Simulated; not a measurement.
# GaCo: which magnetic order is lowest

Does GaCo prefer parallel or opposed moments?

Main program and level: unnamed code; LDA; plane-wave spin-polarised DFT, collinear, default PAW files, self-consistent single point.

## Step 1: The structure

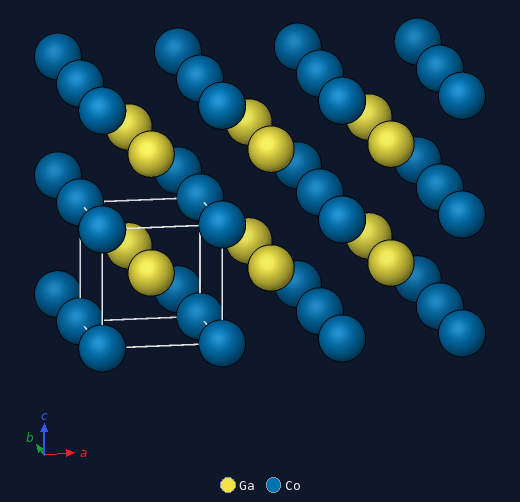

The cell as given, slightly off an axis (gallium yellow, cobalt blue). 3×2×2 cells are drawn. Some periodic images of atoms are drawn too.

As a file:

```cif
data_structure
_symmetry_space_group_name_H-M 'Pm-3m'
_symmetry_Int_Tables_number 221
_cell_length_a 2.8780
_cell_length_b 2.8780
_cell_length_c 2.8780
_cell_angle_alpha 90.000
_cell_angle_beta 90.000
_cell_angle_gamma 90.000
_cell_volume 23.84
loop_
_atom_site_label
_atom_site_type_symbol
_atom_site_symmetry_multiplicity
_atom_site_Wyckoff_symbol
_atom_site_fract_x
_atom_site_fract_y
_atom_site_fract_z
_atom_site_occupancy
Ga1 Ga 1 b 0.50000 0.50000 0.50000 1
Co1 Co 1 a 0.00000 0.00000 0.00000 1
```

## Step 2: Run 1 (ferro +)

The density is converged from the given moments; the state reached depends on that start.

All moments start parallel, the simplest order.

The input, input.yaml:

```yaml
crystal:
  lattice:
    - [2.878, 0.0, 0.0]
    - [0.0, 2.878, 0.0]
    - [0.0, 0.0, 2.878]
  atoms:
    - { symbol: Ga, position: [0.5, 0.5, 0.5] }
    - { symbol: Co, position: [0.0, 0.0, 0.0], spin: 2.0 }
magnetization:
  spin_polarized: true
kpoints:
  mp_grid: { grid: [13, 13, 13] }
hamiltonian:
  xc: lda
scf:
  occupations: { method: fermi_dirac, width: 0.1 }
checkpoint:
  write: ground.run
  compress: false
  write_wavefunctions: false
  write_every: 100000
```

On the command line:

```
$ dft run input.yaml --threads 4 --pin off --max-ram 8192MiB --backend cpu --events-out ev --progress --plain --runs-dir out
```

Numbers of over 12 decimals in the logs are rounded to 6 here.

Output:

```text
Engine: dft, aarch64-unknown-linux-gnu
Pseudopotentials: kind: paw
Pseudopotential: Ga, paw, valence charge 13, recommended cutoff 420 eV (normal), Ga.paw
Pseudopotential: Co, paw, valence charge 17, recommended cutoff 420 eV (normal), Co.paw
Functional definition: SPW92
  exchange = slater_x
  correlation = pw_c
Crystal: 2 atoms, lattice volume = 23.838 Å³
Basis set: ecut = 420 eV, 461 PW (Γ)
Bands: 20, of which v1, the nominal top of the filled ones, is band 15 counted from 1 (14 counted from 0)
Symmetry: 48 space group operations
Space group: Pm-3m (ITA 221), of the structure as read, at distance tolerance 2.9e-5 Å
Magnetic group: BNS 221.92 (UNI 1594), of the structure as read, at distance tolerance 2.9e-5 Å
k-points: 84 of 2197
Non-local potential: Ga, projectors of the file, l = 0: 2, l = 1: 2, l = 2: 3, l = 3: 1
Non-local potential: Co, projectors of the file, l = 0: 3, l = 1: 2, l = 2: 3, l = 3: 1
PAW form: soft (Blöchl's): semilocal exchange-correlation on the pseudo side does not see the compensation charge
PAW frozen core: Ga, regenerated for the run's functional, and the local potential with it (the file was generated under x = pbe(κ = 0.804, μ = 0.219515), c = pbe(β = 0.066725))
PAW frozen core: Co, regenerated for the run's functional, and the local potential with it (the file was generated under x = pbe(κ = 0.804, μ = 0.219515), c = pbe(β = 0.066725))
PAW one-centre angular grid: Ga, 590 points (default); XC on 64 Gauss nodes
PAW one-centre angular grid: Co, 590 points (default); XC on 64 Gauss nodes
Initial density: superposition of atomic densities (chi_scale 0.1, normalization cell)
Starting moments: Σ|m| = 2 μB on 1 of 2 sites
Initial wavefunctions: pseudopotential atomic-orbital guess
Functional: x = slater, c = lda
iter 1 solved again at ethr=2.44e-3 eV; its pass at ethr=3.10e-3 eV (dr2=7.32e-1 eV) is discarded
SCF iter   1: F=—  HF=-8769.403314 eV  |F-HF|=—  |Δ(HF+E_count)|=         —  Δρ=1.77e-1 (↑1.77e-1 ↓1.23e-1)  dr2=7.33e-1  dr2_m=4.78e0  M=0.318 μB ∫|m|=0.420 μB  β_m=0.30  ethr=2.44e-3  ⟨swp⟩=1.0  Hψ=18390  notcnv=0
Mixer restart at iter 1: flushing history
preconditioner: auto → none  [metal: Δε(μ)=0.005 eV  Ē_g=14.116 eV  σ=0.100 eV  W_gap=0.01  n_scr=6 (ndim 8)  ℏωp=35.7 eV  f_vac=0.000  D(μ)=1.55/eV (n_scr^D=18)  sad-step TF]
SCF iter   2: F=—  HF=-8769.255586 eV  |F-HF|=—  |Δ(HF+E_count)|=   1.48e-1  Δρ=1.15e-1 (↑1.01e-1 ↓1.15e-1)  dr2=3.49e-1  dr2_m=2.50e0  M=0.293 μB ∫|m|=0.384 μB  β_m=0.62  ethr=2.44e-3  ⟨swp⟩=2.3  Hψ=4904  notcnv=0
SCF iter   3: F=—  HF=-8772.371363 eV  |F-HF|=—  |Δ(HF+E_count)|=    3.12e0  Δρ=1.65e-1 (↑1.65e-1 ↓8.97e-2)  dr2=9.42e0  dr2_m=3.23e-1  M=0.078 μB ∫|m|=0.135 μB  β_m=0.36  ethr=1.16e-3  ⟨swp⟩=3.9  Hψ=9008  notcnv=0  defer=3  recentre
SCF iter   4: F=—  HF=-8770.360418 eV  |F-HF|=—  |Δ(HF+E_count)|=    2.01e0  Δρ=3.41e-2 (↑2.29e-2 ↓3.41e-2)  dr2=5.80e-2  dr2_m=1.73e-1  M=0.111 μB ∫|m|=0.158 μB  β_m=0.42  ethr=1.16e-3  ⟨swp⟩=3.3  Hψ=8850  notcnv=0  defer=11
SCF iter   5: F=—  HF=-8770.446367 eV  |F-HF|=—  |Δ(HF+E_count)|=   8.59e-2  Δρ=7.97e-3 (↑1.44e-3 ↓7.97e-3)  dr2=9.39e-3  dr2_m=3.58e-3  M=0.034 μB ∫|m|=0.058 μB  β_m=0.71  ethr=1.93e-4  ⟨swp⟩=2.4  Hψ=6580  notcnv=0  defer=22
SCF iter   6: F=—  HF=-8770.442238 eV  |F-HF|=—  |Δ(HF+E_count)|=   4.13e-3  Δρ=5.86e-3 (↑2.27e-3 ↓5.86e-3)  dr2=1.12e-2  dr2_m=8.04e-4  M=-0.014 μB ∫|m|=0.018 μB  β_m=0.67  ethr=3.13e-5  ⟨swp⟩=2.0  Hψ=6808  notcnv=0  defer=22
SCF iter   7: F=—  HF=-8770.445112 eV  |F-HF|=—  |Δ(HF+E_count)|=   2.87e-3  Δρ=2.28e-3 (↑1.38e-3 ↓2.28e-3)  dr2=2.31e-3  dr2_m=5.01e-5  M=-0.004 μB ∫|m|=0.004 μB  β_m=0.84  ethr=3.13e-5  ⟨swp⟩=1.7  Hψ=4057  notcnv=0  defer=22
SCF iter   8: F=—  HF=-8770.445560 eV  |F-HF|=—  |Δ(HF+E_count)|=   4.48e-4  Δρ=3.72e-4 (↑3.72e-4 ↓3.59e-4)  dr2=9.22e-5  dr2_m=7.82e-8  M=0.000 μB ∫|m|=0.000 μB  β_m=0.82  ethr=7.69e-6  ⟨swp⟩=2.0  Hψ=4014  notcnv=0  defer=23
SCF iter   9: F=—  HF=-8770.445577 eV  |F-HF|=—  |Δ(HF+E_count)|=   1.74e-5  Δρ=9.09e-5 (↑9.09e-5 ↓1.69e-5)  dr2=1.49e-6  dr2_m=5.03e-7  M=0.000 μB ∫|m|=0.000 μB  β_m=0.91  ethr=3.07e-7  ⟨swp⟩=2.1  Hψ=4772  notcnv=0  defer=23
SCF iter  10: F=—  HF=-8770.445577 eV  |F-HF|=—  |Δ(HF+E_count)|=   2.64e-7  Δρ=3.09e-5 (↑3.09e-5 ↓1.12e-5)  dr2=2.65e-7  dr2_m=2.54e-8  M=0.000 μB ∫|m|=0.000 μB  β_m=0.95  ethr=4.98e-9  ⟨swp⟩=2.1  Hψ=5109  notcnv=0  defer=23
SCF iter  11: F=—  HF=-8770.445577 eV  |F-HF|=—  |Δ(HF+E_count)|=   2.99e-8  Δρ=6.58e-6 (↑1.81e-6 ↓6.58e-6)  dr2=1.18e-8  dr2_m=1.44e-9  M=0.000 μB ∫|m|=0.000 μB  β_m=0.93  ethr=8.83e-10  ⟨swp⟩=2.1  Hψ=4323  notcnv=0  defer=23
SCF iter  12: F=—  HF=-8770.445577 eV  |F-HF|=—  |Δ(HF+E_count)|=  4.35e-10  Δρ=6.95e-7 (↑6.95e-7 ↓3.10e-7)  dr2=5.55e-11  dr2_m=4.21e-11  M=0.000 μB ∫|m|=0.000 μB  β_m=0.88  ethr=3.95e-11  ⟨swp⟩=2.0  Hψ=4241  notcnv=0  defer=23
SCF iter  13: F=-8770.445577 eV  HF=-8770.445577 eV  |F-HF|=1.64e-11  |Δ(HF+E_count)|=  4.00e-11  Δρ=1.49e-7 (↑1.43e-7 ↓1.49e-7)  dr2=1.82e-11  dr2_m=1.52e-14  M=0.000 μB ∫|m|=0.000 μB  ethr=1.00e-12  ⟨swp⟩=1.2  Hψ=9155  notcnv=0
SCF 1 converged in 13 iterations: F = -8770.445577 eV  dr2 = 1.82e-11
  greatest PAW one-centre occupation: 1.002 electrons in one spin orbital (limit 2), on the Co atom at site 1 (counted from 0), in its partial waves of l = 1
WARN: the starting moments were not kept: the SCF closed with an absolute magnetisation of 5.9e-8 μB, where they sum to 2 μB in size (1 site). That is at most 0.1 of that sum. Measured as dr2_m measures the in/out step, that magnetisation stands 1.6e-15 eV from none, at or under the dr2_threshold of 1.0e-7 eV: it is no larger than a step whose dr2_m would equal this threshold. The system may hold no moment; this SCF  [...]
SCF converged after 13 iterations
Magnetization: 0.0000 μB (15.0000 up, 15.0000 down)
Absolute magnetization: 0.0000 μB (∫|ρ↑−ρ↓|, with the PAW one-centre terms)
Spin contamination: 0.0000 ħ² per cell (⟨S²⟩ above its minimum at these occupations)
Per-site moments (μB) at R_I (Å): [(5.562322950725473e-9, 1.028124), (2.722807036902945e-8, 1.028124)]
Free energy (F): -8770.445577 eV
Harris-Foulkes:  -8770.445577 eV  (|F-HF|=1.64e-11)
Internal energy: -8770.404670 eV  (E = F + TS)
E sigma→0 (E₀):  -8770.425124 eV
Entropy (-TS):   -0.040907 eV (-20.454 meV/atom)
Fermi energy:    16.455673 eV
--- Per-component energies (eV) ---
  E_band       = -225.335513
  E_kinetic    = 573.931092
  E_local      = -4491.545853  (includes V_loc(G=0)·N_el)
  E_nonlocal   = 891.794680
  E_hartree    = 1987.834160
  E_xc         = -227.341269
  E_vxc        = -264.470332  (∫ρ·V_xc dr)
  E_paw        = -3369.607708  (= ΣΔE_a)
  E_vpaw       = -910.713597  (= ΣTr[D̂ρ^β])
  E_aug_tail   = -0.000094  (compensation charges beyond the density's cutoff)
  E_ewald      = -4137.616408
  E_core_change = 2.146731  (= ΣΔE_core)
  E_smearing   = -0.040907  (= −TS)
  E_closure    = 0.000000  (closes the sum)
  Σ components = -8770.445577   (vs F -8770.445577, Δ=0.00e0)
```

Run time: 2.2 s. Hardware: 4 threads of Arm Neoverse V1, shared host; peak memory 0.35 GiB.

In the SCF lines HF is the Harris–Foulkes energy and dr2 the Hartree energy of the density residual, in eV; the loop may stop once dr2 is under the threshold and the program's other checks hold. Hψ counts applications of the Hamiltonian.

The site moment vanishes on all atoms.

The run ends non-magnetic by the rule used here (no moment over 0.15 μB; the largest is 0.000).

## Step 3: Order 2, typed as antiferro q=(0,1/2,1/2) +−

Wavevectors q are in fractions of the reciprocal vectors of the first cell as typed.

Now an order with opposed moments, at the same cutoff and smearing.

This order needs a doubled cell of 4 atoms.

input.yaml, the sections that differ from step 2:

```yaml
crystal:
  lattice:
    - [2.878, 0.0, 0.0]
    - [0.0, 5.756, 0.0]
    - [0.0, 2.878, 2.878]
  atoms:
    - { symbol: Ga, position: [0.5, 0.0, 0.5] }
    - { symbol: Ga, position: [0.5, 0.5, 0.5] }
    - { symbol: Co, position: [0.0, 0.0, 0.0], spin: 2.0 }
    - { symbol: Co, position: [0.0, 0.5, 0.0], spin: -2.0 }
# magnetization, kpoints, hamiltonian, scf, checkpoint: as in step 2
```

Output:

```text
[...]
Crystal: 4 atoms, lattice volume = 47.676 Å³
Basis set: ecut = 420 eV, 929 PW (Γ)
Bands: 39, of which v1, the nominal top of the filled ones, is band 30 counted from 1 (29 counted from 0)
Symmetry: 16 space group operations
[...]
k-points: 196 of 2197
[...]
Starting moments: Σ|m| = 4 μB on 2 of 4 sites
Starting magnetic order: antiferromagnet; a translation exchanges its spin sublattices: spin-degenerate at every k-point
[...]
SCF iter   1: F=—  HF=-17538.519553 eV  |F-HF|=—  |Δ(HF+E_count)|=         —  Δρ=1.27e-1 (↑1.27e-1 ↓1.27e-1)  dr2=1.39e0  dr2_m=6.42e0  M=0.000 μB ∫|m|=1.333 μB  β_m=0.30  ethr=2.31e-3  ⟨swp⟩=1.5  Hψ=35090  notcnv=0
[...]
spin=Collinear: Kerker preconditioning applied to the charge; magnetization (m = ρ↑ − ρ↓) channel mixes plain (no charge-response kernel on spin).
SCF iter   2: F=—  HF=-17538.419694 eV  |F-HF|=—  |Δ(HF+E_count)|=   9.99e-2  Δρ=9.29e-2 (↑9.29e-2 ↓9.29e-2)  dr2=6.81e-1  dr2_m=3.63e0  M=0.000 μB ∫|m|=1.204 μB  β_m=0.64  ethr=2.31e-3  ⟨swp⟩=2.7  Hψ=12476  notcnv=0
[...]
SCF iter  15: F=-17540.891247 eV  HF=-17540.891247 eV  |F-HF|=1.82e-11  |Δ(HF+E_count)|=  1.82e-11  Δρ=1.00e-7 (↑1.00e-7 ↓1.00e-7)  dr2=6.40e-12  dr2_m=1.48e-12  M=0.000 μB ∫|m|=0.000 μB  ethr=1.00e-12  ⟨swp⟩=1.0  Hψ=20383  notcnv=0
SCF 1 converged in 15 iterations: F = -17540.891247 eV  dr2 = 6.40e-12
[...]
SCF converged after 15 iterations
Magnetization: 0.0000 μB (30.0000 up, 30.0000 down)
Absolute magnetization: 0.0000 μB (∫|ρ↑−ρ↓|, with the PAW one-centre terms)
[...]
Per-site moments (μB) at R_I (Å): [(-2.439746264011906e-16, 1.028124), (2.439746264011906e-16, 1.028124), (-2.52602869492335e-6, 1.028124), (2.52602869492335e-6, 1.028124)]
Free energy (F): -17540.891247 eV
[...]
Internal energy: -17540.809818 eV  (E = F + TS)
E sigma→0 (E₀):  -17540.850533 eV
Entropy (-TS):   -0.081428 eV (-20.357 meV/atom)
Fermi energy:    16.455271 eV
[...]
--- Band table (eV; the first three rows and the last of 392) ---
  k-point 0 ↑: bands = [... 26 lower, 15.2962, 15.7879, 15.7879, 15.7882, 16.2379, 18.7460, 19.6344, 21.6293, ... 5 higher]
  k-point 1 ↑: bands = [... 26 lower, 15.3227, 15.7109, 15.7111, 15.7883, 16.3022, 18.9851, 19.9915, 20.7920, ... 5 higher]
  k-point 2 ↑: bands = [... 26 lower, 15.3972, 15.5138, 15.5140, 15.7893, 16.4253, 19.1967, 19.7106, 21.0171, ... 5 higher]
  k-point 195 ↓: bands = [... 26 lower, 15.2972, 15.3009, 15.7765, 16.1020, 16.8003, 16.9689, 20.6592, 21.5174, ... 5 higher]
```

Wall time 32 s (4 threads); peak memory 0.94 GiB; 2.1 min of CPU time.

The site moment vanishes on all atoms.

The run ends non-magnetic by the rule used here (no moment over 0.15 μB; the largest is 0.000).

## Step 4: Order 3, typed as antiferro q=(0,0,1/2) +−

The density is converged from the given moments; the state reached depends on that start.

The cell is doubled to 4 atoms to hold this order.

This run holds the same structure in another cell (b 5.756 → 2.878 Å, c 4.070 → 5.756 Å, α 45.0 → 90.0°).

input.yaml, the sections that differ from step 3:

```yaml
crystal:
  lattice:
    - [2.878, 0.0, 0.0]
    - [0.0, 2.878, 0.0]
    - [0.0, 0.0, 5.756]
  atoms:
    - { symbol: Ga, position: [0.5, 0.5, 0.25] }
    - { symbol: Ga, position: [0.5, 0.5, 0.75] }
    - { symbol: Co, position: [0.0, 0.0, 0.0], spin: 2.0 }
    - { symbol: Co, position: [0.0, 0.0, 0.5], spin: -2.0 }
kpoints:
  mp_grid: { grid: [13, 13, 7] }
# magnetization, hamiltonian, scf, checkpoint: as in step 3
```

Output:

```text
[...]
Crystal: 4 atoms, lattice volume = 47.676 Å³
Basis set: ecut = 420 eV, 927 PW (Γ)
Bands: 39, of which v1, the nominal top of the filled ones, is band 30 counted from 1 (29 counted from 0)
[... 1 set-up line left out ...]
[...]
k-points: 112 of 1183
[...]
Starting moments: Σ|m| = 4 μB on 2 of 4 sites
[...]
k-point 0 ↑: bands = [... 26 lower, 15.7880, 15.7880, 15.7882, 15.7943, 16.5863, 21.6293, 21.6293, 21.6293, ... 5 higher]
  k-point 1 ↑: bands = [... 26 lower, 15.7211, 15.7211, 15.7885, 15.7940, 16.6066, 20.8928, 21.8015, 21.8015, ... 5 higher]
  k-point 2 ↑: bands = [... 26 lower, 15.5467, 15.5467, 15.7894, 15.7932, 16.7244, 19.4285, 22.2923, 22.2923, ... 5 higher]
  k-point 111 ↓: bands = [... 26 lower, 16.0992, 16.1682, 16.4529, 16.8217, 17.1131, 17.5931, 18.2933, 18.5563, ... 5 higher]
[key lines of the parts left out:]
SCF converged after 15 iterations
Magnetization: 0.0000 μB (30.0000 up, 30.0000 down)
Free energy (F): -17540.890925 eV
Fermi energy:    16.455950 eV
```

The job ended after 19 s (4 threads; peak memory 0.7 GiB).

The site moment vanishes on all atoms.

The run ends non-magnetic by the rule used here (no moment over 0.15 μB; the largest is 0.000), 0.0575 meV an atom above the first run in free energy.

## Step 5: Start 4: antiferro q=(1/2,1/2,1/2) +−

This order needs a doubled cell of 4 atoms.

This run holds the same structure in another cell (a 2.878 → 5.756 Å, b 2.878 → 4.070 Å, c 5.756 → 4.070 Å, α 90.0 → 60.0°, β 90.0 → 45.0°, γ 90.0 → 45.0°).

input.yaml, the sections that differ from step 4:

```yaml
crystal:
  lattice:
    - [5.756, 0.0, 0.0]
    - [2.878, 2.878, 0.0]
    - [2.878, 0.0, 2.878]
  atoms:
    - { symbol: Ga, position: [0.75, 0.5, 0.5] }
    - { symbol: Ga, position: [0.25, 0.5, 0.5] }
    - { symbol: Co, position: [0.0, 0.0, 0.0], spin: 2.0 }
    - { symbol: Co, position: [0.5, 0.0, 0.0], spin: -2.0 }
kpoints:
  mp_grid: { grid: [13, 13, 13] }
# magnetization, hamiltonian, scf, checkpoint: as in step 4
```

Output:

```text
[...]
Crystal: 4 atoms, lattice volume = 47.676 Å³
Basis set: ecut = 420 eV, 941 PW (Γ)
Bands: 39, of which v1, the nominal top of the filled ones, is band 30 counted from 1 (29 counted from 0)
[... 1 set-up line left out ...]
[...]
k-points: 84 of 2197
[...]
Starting moments: Σ|m| = 4 μB on 2 of 4 sites
[...]
k-point 0 ↑: bands = [... 26 lower, 15.7873, 16.2729, 16.2729, 16.9589, 20.3818, 20.3818, 20.3818, 21.3238, ... 5 higher]
  k-point 1 ↑: bands = [... 26 lower, 15.7877, 16.1070, 16.2708, 17.1934, 19.4398, 19.4398, 20.2595, 20.7920, ... 5 higher]
  k-point 2 ↑: bands = [... 26 lower, 15.6763, 15.7886, 16.2651, 17.6999, 18.2906, 18.2906, 19.1966, 20.0340, ... 5 higher]
  k-point 83 ↓: bands = [... 26 lower, 15.0755, 15.0755, 15.1043, 15.1043, 19.4458, 19.4458, 19.6045, 19.6045, ... 5 higher]
[key lines of the parts left out:]
SCF converged after 12 iterations
Magnetization: 0.0000 μB (30.0000 up, 30.0000 down)
Free energy (F): -17540.890795 eV
Fermi energy:    16.453659 eV
```

Elapsed: 10 s, on 4 threads; peak memory 0.63 GiB.

The run ends non-magnetic by the rule used here (no moment over 0.15 μB; the largest is 0.000), 0.0900 meV an atom above the first run in free energy.

## Step 6: What came out

| Property | Result |
| --- | --- |
| lowest state found | non-magnetic |
| starts that kept a moment | 0 of 4 |

In words: None of the 4 starts keeps a moment, so these runs find no magnetism at this level; orders in larger cells may still exist. The runs' energies spread over 0.11 meV an atom.

Caveats: The k meshes of the cells are not all equivalent, which blurs small differences. Only free energies at a smearing of 0.1 eV are compared; with states at the Fermi level the differences shift at zero width. Only the starts of this study were tried, which is no proof of the ground state: further patterns and wavevectors are not in the ranking. The cell is a database entry; whether it is the phase that this substance takes at low temperature was not checked, so the results belong to this structure alone.

[Logs and program files are shortened in this print: banners, set-up blocks, solver, clock and traceback lines can be left out without a mark of their own.]

[Logs are printed without paths, hosts, clocks, repeated set-up lines and the standing remarks that a program may print on its own settings, such as how far it seeks lower states.]

[Hosts, paths, dates, database ids (printed as entryN), source tags and the programs' standing remarks are cut or masked in the printed files.]

[Where a cell is said to come from a database of computed structures, the database is the Materials Project.]
